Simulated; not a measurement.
# BeMgH₂ (quintet): correlated methods under varied settings

What do other methods and options give for BeMgH₂ (quintet) at this geometry, and how long do they take?

Method: the settings change from run to run; program: unnamed code, Gaussian basis.

23 further runs of the same task are left out: 3 for a known fault of the program, 9 that didn't finish, 11 set aside as unsound or not needed. Runs told in other sessions of the task aren't counted.

**1. The geometry**

The geometry is a PBE0/def2-TZVP stationary point (not a proven minimum) of the parent state, kept for this charge and spin.

4 atoms, charge 0, spin multiplicity 5.

Atoms are counted from 1 here; the program's logs count them from 0.

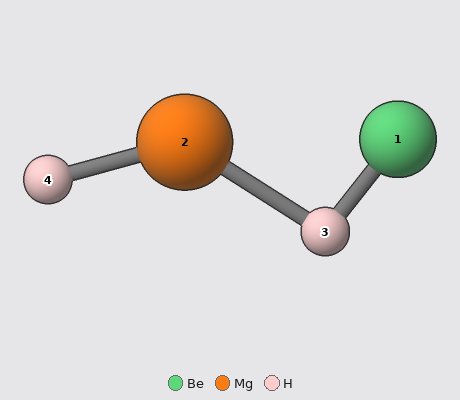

The structure; beryllium green, magnesium orange, hydrogen pink; atoms are numbered from 1 in the order of the file.

**2. CASSCF(6,6)/6-31G**

in.yaml reads:

```yaml
crystal:
  periodic: [false, false, false]
  atoms:
    - {symbol: Be, position_ang: [0.000000, -0.064014, 1.914191]}
    - {symbol: Mg, position_ang: [0.000000, -0.036767, -0.656886]}
    - {symbol: H, position_ang: [0.000000, 1.049072, 1.031751]}
    - {symbol: H, position_ang: [0.000000, 0.409865, -2.307047]}
basis:
  gaussian: {orbitals: 6-31G, fitting: {mean_field: def2-universal-jkfit}}
magnetization: {spin_polarized: false, initial_magnetization: 4}
hamiltonian: {pseudopotentials: {relativity: none}}
correlation: {active_space: {window: {electrons: 6, orbitals: 6}}}
accuracy: high
```

Launch:

```sh
> dft run in.yaml --threads 1 --pin off --events-out ev --progress --plain --max-ram 2393MiB
```

Standard output:

```text
Functional definition: HF
  name "HF"
  cite "Fock, Z. Phys. 61, 126 (1930) doi:10.1007/BF01340294"
  parent pbe
  exchange = exact_x
  correlation = 0
199 factors; integrals over basis functions are off by at most 1.3e-1 eV
mean field evaluation 1: about -5852.0204 eV, gradient 9.6e0 eV
mean field evaluation 2: about -5853.6845 eV, gradient 3.6e0 eV
mean field evaluation 4: about -5854.0299 eV, gradient 4.6e-1 eV
mean field evaluation 8: about -5854.0383 eV, gradient 2.6e-8 eV
mean field evaluation 16: about -5853.9166 eV, gradient 9.9e-1 eV
mean field -5854.03833301 eV, -215.1319407285 hartree, gradient 2.6e-8 eV, S^2 6.000000; 4 other end points of the search recorded, 0 dependent functions left out
reference -5854.03833301 eV, -215.1319407285 hartree; 11, 7 occupied and 15, 19 virtual orbitals, 199 factors
state -5854.38794795 eV, -215.1447888405 hartree
Total energy: -5854.38794795 eV, -215.1447888405 hartree
```

Wall time 0.21 s (1 thread of Arm Neoverse V2, shared host).

From the report: 36 determinants; active occupations 1.98, 1.00, 1.00, 1.00, 1.00, 0.02.

**3. CCSD on ROHF/def2-mTZVP**

in.yaml reads:

```yaml
crystal:
  periodic: [false, false, false]
  atoms:
    - {symbol: Be, position_ang: [0.000000, -0.064014, 1.914191]}
    - {symbol: Mg, position_ang: [0.000000, -0.036767, -0.656886]}
    - {symbol: H, position_ang: [0.000000, 1.049072, 1.031751]}
    - {symbol: H, position_ang: [0.000000, 0.409865, -2.307047]}
basis:
  gaussian: {orbitals: def2-mTZVP}
magnetization: {spin_polarized: false, initial_magnetization: 4}
correlation: {method: ccsd, electrons: all, diis_vectors: 2}
scf: {omitted_lower_state_checks: [cluster_reference]}
```

Launched as before.

Standard output, shortened:

```text
Functional definition: HF
  name "HF"
  cite "Fock, Z. Phys. 61, 126 (1930) doi:10.1007/BF01340294"
  parent pbe
[...]
366 factors; integrals over basis functions are off by at most 2.4e-4 eV
[...]
mean field -5853.69709935 eV, -215.1194006226 hartree, gradient 1.8e-6 eV, S^2 6.000000; 8 other end points of the search recorded, 0 dependent functions left out
reference -5853.69709935 eV, -215.1194006226 hartree; 11, 7 occupied and 20, 24 virtual orbitals, 366 factors
second order -3.05992929 eV of doubles, -0.00922051 eV of singles
cycle   1  -3.32351021 eV  change   -2.5e-1 eV  update   5.8e-2
[...]
cycle  17  -3.52409454 eV  change    8.8e-6 eV  update   1.1e-5
Total energy: -5857.22119389 eV, -215.2489087084 hartree
Checks for a lower state left out: cluster_reference
```

It took 0.75 s on 1 thread of Arm Neoverse V2, shared host.

From the report: correlation -3.5241 eV; T1 0.025; largest double amplitude 0.06.

**4. MRCISD+Q(6,7)/6-31G***

in.yaml, as its differences from that of step 3:

```diff
@@ -8,5 +8,5 @@
 basis:
-  gaussian: {orbitals: def2-mTZVP}
+  gaussian: {orbitals: "6-31G*"}
 magnetization: {spin_polarized: false, initial_magnetization: 4}
-correlation: {method: ccsd, electrons: all, diis_vectors: 2}
-scf: {omitted_lower_state_checks: [cluster_reference]}
+correlation: {method: fic_mrcisd_q, electrons: outside_noble_gas, active_space: {window: {electrons: 6, orbitals: 7}}}
+scf: {lower_state_search: light}
```

Launched as before.

Standard output, shortened:

```text
Functional definition: HF
  name "HF"
  cite "Fock, Z. Phys. 61, 126 (1930) doi:10.1007/BF01340294"
  parent pbe
[...]
340 factors; integrals over basis functions are off by at most 7.2e-4 eV
[...]
mean field -5854.34124499 eV, -215.1430725385 hartree, gradient 4.6e-6 eV, S^2 6.000000; 7 other end points of the search recorded, 0 dependent functions left out
reference -5854.34124499 eV, -215.1430725385 hartree; 11, 7 occupied and 27, 31 virtual orbitals, 340 factors
state -5854.85354252 eV, -215.1618991253 hartree
contracted CI cycle   1: correlation 0.00000000 eV, 0.0000000000 hartree, residual 4.89e0 eV
contracted CI cycle   2: correlation -0.75697443 eV, -0.0278182974 hartree, residual 1.63e0 eV
contracted CI cycle   3: correlation -0.85437037 eV, -0.0313975320 hartree, residual 6.94e-1 eV
contracted CI cycle   4: correlation -0.87414282 eV, -0.0321241560 hartree, residual 3.64e-1 eV
contracted CI cycle   5: correlation -0.87892551 eV, -0.0322999166 hartree, residual 1.57e-1 eV
contracted CI cycle   6: correlation -0.87985299 eV, -0.0323340010 hartree, residual 7.22e-2 eV
contracted CI cycle   7: correlation -0.88005955 eV, -0.0323415921 hartree, residual 3.61e-2 eV
contracted CI cycle   8: correlation -0.88010485 eV, -0.0323432566 hartree, residual 1.66e-2 eV
contracted CI cycle   9: correlation -0.88011425 eV, -0.0323436021 hartree, residual 7.85e-3 eV
contracted CI cycle  10: correlation -0.88011625 eV, -0.0323436757 hartree, residual 3.49e-3 eV
contracted CI cycle  11: correlation -0.88011660 eV, -0.0323436884 hartree, residual 1.38e-3 eV
contracted CI cycle  12: correlation -0.88011665 eV, -0.0323436904 hartree, residual 5.49e-4 eV
state -5854.85354252 eV, -215.1618991253 hartree; corrected -5855.78416488 eV, -215.1960988661 hartree
Total energy: -5855.78416488 eV, -215.1960988661 hartree
```

Wall time 1.3 s (1 thread of Arm Neoverse V2, shared host).

From the report: 96 determinants; active occupations 1.97, 1.00, 1.00, 1.00, 1.00, 0.01, 0.01.

**5. CCSDT on ROHF/STO-3G**

in.yaml, as its differences from that of step 4:

```diff
@@ -8,5 +8,5 @@
 basis:
-  gaussian: {orbitals: "6-31G*"}
+  gaussian: {orbitals: STO-3G}
 magnetization: {spin_polarized: false, initial_magnetization: 4}
-correlation: {method: fic_mrcisd_q, electrons: outside_noble_gas, active_space: {window: {electrons: 6, orbitals: 7}}}
-scf: {lower_state_search: light}
+correlation: {method: ccsdt, electrons: outside_noble_gas}
+output: {forces: true}
```

Launched as before.

Standard output, shortened:

```text
Functional definition: HF
  name "HF"
  cite "Fock, Z. Phys. 61, 126 (1930) doi:10.1007/BF01340294"
  parent pbe
[...]
251 factors; integrals over basis functions are off by at most 5.6e-8 eV
[...]
mean field -5778.34037715 eV, -212.3500921603 hartree, gradient 3.5e-6 eV, S^2 6.000000; 11 other end points of the search recorded, 0 dependent functions left out
[...]
determinant -5778.34037715 eV, -212.3500921603 hartree, with singles and doubles -5779.26749148 eV, -212.3841629837 hartree
determinant -5777.86936764 eV, -212.3327828802 hartree, with singles and doubles -5779.15884869 eV, -212.3801704347 hartree
determinant -5777.68351076 eV, -212.3259527660 hartree, with singles and doubles -5778.30828540 eV, -212.3489128105 hartree
determinant -5777.59703733 eV, -212.3227749258 hartree, with singles and doubles -5779.18344163 eV, -212.3810742088 hartree
[...]
6 core orbitals not correlated: weight in the atoms' cores, before any rotation towards them, 0.999 or more for the frozen orbitals, at most 0.000 for the correlated occupied ones
reference -5778.34037715 eV, -212.3500921603 hartree; 5, 1 occupied and 5, 9 virtual orbitals, 251 factors
second order -0.49356995 eV of doubles, -0.01427252 eV of singles
cycle   1  -0.66765774 eV  change   -1.6e-1 eV  update   5.6e-2
[...]
cycle  20  -1.03683050 eV  change    4.0e-7 eV  update   1.1e-7
[...]
Total energy: -5779.37720765 eV, -212.3881949786 hartree
Atom 0 at     0.000000    -0.064014     1.914191 Å, force     0.000000    -0.507686    -1.859637 eV/Å
Atom 1 at     0.000000    -0.036767    -0.656886 Å, force     0.000000    -1.204225     4.167326 eV/Å
Atom 2 at     0.000000     1.049072     1.031751 Å, force    -0.000000     0.841637    -0.532148 eV/Å
Atom 3 at     0.000000     0.409865    -2.307047 Å, force    -0.000000     0.870273    -1.775541 eV/Å
Dipole moment:    -0.000000     0.152786    -1.867328 e Å
```

It took 0.99 s on 1 thread of Arm Neoverse V2, shared host.

From the report: correlation -1.0368 eV; T1 0.104; largest double amplitude 0.24.

**6. CASSCF(4,6)/6-31G***

in.yaml, as its differences from that of step 5:

```diff
@@ -8,5 +8,5 @@
 basis:
-  gaussian: {orbitals: STO-3G}
+  gaussian: {orbitals: "6-31G*"}
 magnetization: {spin_polarized: false, initial_magnetization: 4}
-correlation: {method: ccsdt, electrons: outside_noble_gas}
-output: {forces: true}
+correlation: {active_space: {window: {electrons: 4, orbitals: 6}, states: [{multiplicity: 5, weights: [0.5, 1, 1]}]}}
+scf: {lower_state_search: off}
```

Launched as before.

Standard output, shortened:

```text
Functional definition: HF
  name "HF"
  cite "Fock, Z. Phys. 61, 126 (1930) doi:10.1007/BF01340294"
  parent pbe
[...]
642 factors; integrals over basis functions are off by at most 2.1e-7 eV
[...]
mean field -5854.34130714 eV, -215.1430748223 hartree, gradient 4.6e-6 eV, S^2 6.000000; 0 other end points of the search recorded, 0 dependent functions left out
reference -5854.34130714 eV, -215.1430748223 hartree; 11, 7 occupied and 27, 31 virtual orbitals, 642 factors
state -5854.29612382 eV, -215.1414143661 hartree
state -5853.03419413 eV, -215.0950393053 hartree
state -5852.89610240 eV, -215.0899645276 hartree
Total energy: -5853.23134338 eV, -215.1022844064 hartree
Checks for a lower state left out: stability, starts, cluster_reference, orbital_swaps, neighbouring_geometries, increment
```

It took 0.36 s on 1 thread of Arm Neoverse V2, shared host.

From the report: 15 determinants; active occupations (of the averaged states) 1.00, 1.00, 1.00, 0.40, 0.40, 0.20.

**7. BCCD(T) on ROHF/STO-3G**

in.yaml, as its differences from that of step 6:

```diff
@@ -8,5 +8,6 @@
 basis:
-  gaussian: {orbitals: "6-31G*"}
+  gaussian: {orbitals: STO-3G}
 magnetization: {spin_polarized: false, initial_magnetization: 4}
-correlation: {active_space: {window: {electrons: 4, orbitals: 6}, states: [{multiplicity: 5, weights: [0.5, 1, 1]}]}}
-scf: {lower_state_search: off}
+correlation: {method: bccd_t, electrons: valence}
+accuracy: high
+output: {forces: true}
```

Same command.

Standard output, shortened:

```text
Functional definition: HF
  name "HF"
  cite "Fock, Z. Phys. 61, 126 (1930) doi:10.1007/BF01340294"
  parent pbe
[...]
262 factors; integrals over basis functions are off by at most 1.0e-8 eV
[...]
mean field -5778.34037727 eV, -212.3500921650 hartree, gradient 3.5e-8 eV, S^2 6.000000; 11 other end points of the search recorded, 0 dependent functions left out
[...]
determinant -5778.34037727 eV, -212.3500921650 hartree, with singles and doubles -5779.76806923 eV, -212.4025588767 hartree
determinant -5777.86936776 eV, -212.3327828847 hartree, with singles and doubles -5779.62783584 eV, -212.3974053948 hartree
determinant -5777.68351083 eV, -212.3259527685 hartree, with singles and doubles -5778.80724600 eV, -212.3672492743 hartree
determinant -5777.59703745 eV, -212.3227749303 hartree, with singles and doubles -5779.73249358 eV, -212.4012514957 hartree
[...]
reference -5777.59703745 eV, -212.3227749303 hartree; 10, 6 occupied and 5, 9 virtual orbitals, 262 factors
second order -1.33850979 eV of doubles, -0.14669548 eV of singles
cycle   1  -2.32376269 eV  change   -9.9e-2 eV  update   3.7e-2
[...]
cycle  33  -2.21026439 eV  change   -1.1e-9 eV  update  3.7e-10
perturbative correction -0.07123598 eV, -0.0026178740 hartree
WARN: these amplitudes may be one of several solutions (largest doubles amplitude 0.18, level shift 7.94 eV)
[...]
Total energy: -5779.87853781 eV, -212.4066185223 hartree
Atom 0 at     0.000000    -0.064014     1.914191 Å, force    -0.000000    -0.561063    -1.879757 eV/Å
Atom 1 at     0.000000    -0.036767    -0.656886 Å, force    -0.000000    -1.183856     4.035933 eV/Å
Atom 2 at     0.000000     1.049072     1.031751 Å, force     0.000000     0.921842    -0.519846 eV/Å
Atom 3 at     0.000000     0.409865    -2.307047 Å, force    -0.000000     0.823077    -1.636330 eV/Å
Dipole moment:    -0.000000     0.156731    -1.843283 e Å
```

Wall time 1.6 s (1 thread of Arm Neoverse V2, shared host).

From the report: correlation -2.2815 eV; largest double amplitude 0.18. The report flags that the cluster equations may have other roots.

**8. NEVPT2(4,5)/6-31G**

in.yaml, as its differences from that of step 7:

```diff
@@ -8,6 +8,5 @@
 basis:
-  gaussian: {orbitals: STO-3G}
+  gaussian: {orbitals: 6-31G}
 magnetization: {spin_polarized: false, initial_magnetization: 4}
-correlation: {method: bccd_t, electrons: valence}
-accuracy: high
-output: {forces: true}
+hamiltonian: {pseudopotentials: {relativity: scalar}}
+correlation: {method: sc_nevpt2, electrons: outside_noble_gas, active_space: {window: {electrons: 4, orbitals: 5}}}
```

Launched as before.

Standard output, shortened:

```text
Functional definition: HF
  name "HF"
  cite "Fock, Z. Phys. 61, 126 (1930) doi:10.1007/BF01340294"
  parent pbe
[...]
321 factors; integrals over basis functions are off by at most 2.2e-4 eV
[...]
mean field -5861.74051424 eV, -215.4149906680 hartree, gradient 2.1e-6 eV, S^2 6.000000; 2 other end points of the search recorded, 0 dependent functions left out
reference -5861.74051424 eV, -215.4149906680 hartree; 11, 7 occupied and 15, 19 virtual orbitals, 321 factors
state -5861.74051424 eV, -215.4149906680 hartree
state -5861.74051424 eV, -215.4149906680 hartree; corrected -5862.39433777 eV, -215.4390182393 hartree
state -5860.06425146 eV, -215.3533891470 hartree
state -5860.06425146 eV, -215.3533891470 hartree; corrected -5860.69394862 eV, -215.3765300907 hartree
state -5861.74051424 eV, -215.4149906680 hartree; corrected -5862.39433777 eV, -215.4390182393 hartree
WARN: 1 active orbitals are nearly empty or full. The corrections depend on them more than the energy does, and are more stable in an active space without them
Total energy: -5862.39433777 eV, -215.4390182393 hartree
Relativity: scalar
```

Wall time 0.79 s (1 thread of Arm Neoverse V2, shared host).

From the report: 4 determinants; active occupations 1.00, 1.00, 1.00, 1.00, 0.00. The report marks this result as in doubt.

**9. BCCD on ROHF/6-31G**

in.yaml, as its differences from that of step 8:

```diff
@@ -10,3 +10,4 @@
 magnetization: {spin_polarized: false, initial_magnetization: 4}
-hamiltonian: {pseudopotentials: {relativity: scalar}}
-correlation: {method: sc_nevpt2, electrons: outside_noble_gas, active_space: {window: {electrons: 4, orbitals: 5}}}
+correlation: {method: bccd, electrons: outside_noble_gas}
+scf: {omitted_lower_state_checks: [cluster_reference]}
+output: {forces: true}
```

The command is unchanged.

Standard output, shortened:

```text
Functional definition: HF
  name "HF"
  cite "Fock, Z. Phys. 61, 126 (1930) doi:10.1007/BF01340294"
  parent pbe
[...]
321 factors; integrals over basis functions are off by at most 2.2e-4 eV
[...]
mean field -5854.03867436 eV, -215.1319532729 hartree, gradient 2.1e-6 eV, S^2 6.000000; 4 other end points of the search recorded, 0 dependent functions left out
6 core orbitals not correlated: weight in the atoms' cores, before any rotation towards them, 1.000 or more for the frozen orbitals, at most 0.000 for the correlated occupied ones
reference -5854.03867436 eV, -215.1319532729 hartree; 5, 1 occupied and 15, 19 virtual orbitals, 321 factors
second order -0.67109371 eV of doubles, -0.00710393 eV of singles
cycle   1  -0.88310872 eV  change   -2.0e-1 eV  update   5.7e-2
[...]
cycle  16  -1.03708152 eV  change    4.2e-7 eV  update   4.8e-7
[...]
Total energy: -5855.07575588 eV, -215.1700653158 hartree
Atom 0 at     0.000000    -0.064014     1.914191 Å, force    -0.000000    -0.126488    -0.008520 eV/Å
Atom 1 at     0.000000    -0.036767    -0.656886 Å, force    -0.000000    -1.096061     3.069810 eV/Å
Atom 2 at     0.000000     1.049072     1.031751 Å, force     0.000000     0.226994    -0.340560 eV/Å
Atom 3 at     0.000000     0.409865    -2.307047 Å, force     0.000000     0.995555    -2.720730 eV/Å
Dipole moment:     0.000000     0.390709    -0.844188 e Å
Checks for a lower state left out: cluster_reference
```

Wall time 0.6 s (1 thread of Arm Neoverse V2, shared host).

From the report: correlation -1.0371 eV; largest double amplitude 0.08.

**10. BCCD(T) on UHF/pcseg-2**

in.yaml, as its differences from that of step 9:

```diff
@@ -8,5 +8,5 @@
 basis:
-  gaussian: {orbitals: 6-31G}
-magnetization: {spin_polarized: false, initial_magnetization: 4}
-correlation: {method: bccd, electrons: outside_noble_gas}
+  gaussian: {orbitals: pcseg-2, point_charges: [{charge: -0.50, position_ang: [2.687, -0.684, -0.271]}]}
+magnetization: {spin_polarized: true, initial_magnetization: 4}
+correlation: {method: bccd_t, electrons: outside_noble_gas}
 scf: {omitted_lower_state_checks: [cluster_reference]}
```

The command is unchanged.

Standard output, shortened:

```text
Functional definition: HF
  name "HF"
  cite "Fock, Z. Phys. 61, 126 (1930) doi:10.1007/BF01340294"
  parent pbe
[...]
464 factors; integrals over basis functions are off by at most 1.3e-3 eV
[...]
mean field -5854.93396825 eV, -215.1648547162 hartree, gradient 1.9e-6 eV, S^2 6.001948; 7 other end points of the search recorded, 0 dependent functions left out
6 core orbitals not correlated: weight in the atoms' cores, before any rotation towards them, 1.000 or more for the frozen orbitals, at most 0.000 for the correlated occupied ones
reference -5854.93396825 eV, -215.1648547162 hartree; 5, 1 occupied and 51, 55 virtual orbitals, 464 factors
second order -1.25873076 eV of doubles, -0.00000000 eV of singles
cycle   1  -1.52215164 eV  change   -2.6e-1 eV  update   5.6e-2
[...]
cycle  23  -1.67563034 eV  change   -2.3e-8 eV  update   2.6e-7
perturbative correction -0.06201527 eV, -0.0022790190 hartree
[...]
Total energy: -5856.67161386 eV, -215.2287120146 hartree
Atom 0 at     0.000000    -0.064014     1.914191 Å, force    -0.099895    -0.051151    -0.308583 eV/Å
Atom 1 at     0.000000    -0.036767    -0.656886 Å, force    -0.086542    -1.099836     3.609908 eV/Å
Atom 2 at     0.000000     1.049072     1.031751 Å, force     0.105744     0.056857    -0.539131 eV/Å
Atom 3 at     0.000000     0.409865    -2.307047 Å, force     0.445939     0.888281    -2.406747 eV/Å
Dipole moment:     0.850851     0.189971    -1.466044 e Å
Checks for a lower state left out: cluster_reference
```

It took 6.5 s on 1 thread of Arm Neoverse V2, shared host; peak memory 0.31 GiB.

From the report: ⟨S²⟩ of the determinant 6.002 (pure quintet: 6.00); correlation -1.7376 eV; largest double amplitude 0.05.

**11. All runs side by side**

Where basis and cores are those of an earlier FCI/6-31G run (-5855.1397 eV), and the records show the same count of frozen orbitals and kind of state, the miss against it is given; a blank cell means that this couldn't be shown. † marks a result that the program doubts.

| level | correlated | functions | energy (eV) | from FCI (meV) | time |
| --- | --- | --- | --- | --- | --- |
| CASSCF(6,6)/6-31G |  | 26 | -5854.3879 |  | 0.21 s |
| CCSD on ROHF/def2-mTZVP | all | 31 | -5857.2212 |  | 0.75 s |
| MRCISD+Q(6,7)/6-31G* | outside noble gas | 38 | -5855.7842 |  | 1.3 s |
| CCSDT on ROHF/STO-3G | outside noble gas | 16 | -5779.3772 |  | 0.99 s |
| CASSCF(4,6)/6-31G* (mean of several states) |  | 38 | -5853.2313 |  | 0.36 s |
| BCCD(T) on ROHF/STO-3G † | valence | 16 | -5779.8785 |  | 1.6 s |
| NEVPT2(4,5)/6-31G (relativity set) † | outside noble gas | 26 | -5862.3943 |  | 0.79 s |
| BCCD on ROHF/6-31G | outside noble gas | 26 | -5855.0758 | 63.9 | 0.6 s |
| BCCD(T) on UHF/pcseg-2 (beside a point charge) | outside noble gas | 62 | -5856.6716 |  | 6.5 s |

**12. Summary of results**

| quantity | value |
| --- | --- |
| runs | 9 |
| quickest | CASSCF(6,6)/6-31G, 0.21 s |
| slowest | BCCD(T) on UHF/pcseg-2 (beside a point charge), 6.5 s |

**Reading.** Total energies in different bases, with other cores or another treatment of relativity can't be set against each other. BCCD(T) on UHF/pcseg-2 (beside a point charge) took 31 times as long as CASSCF(6,6)/6-31G; the jobs differ in more than the method.
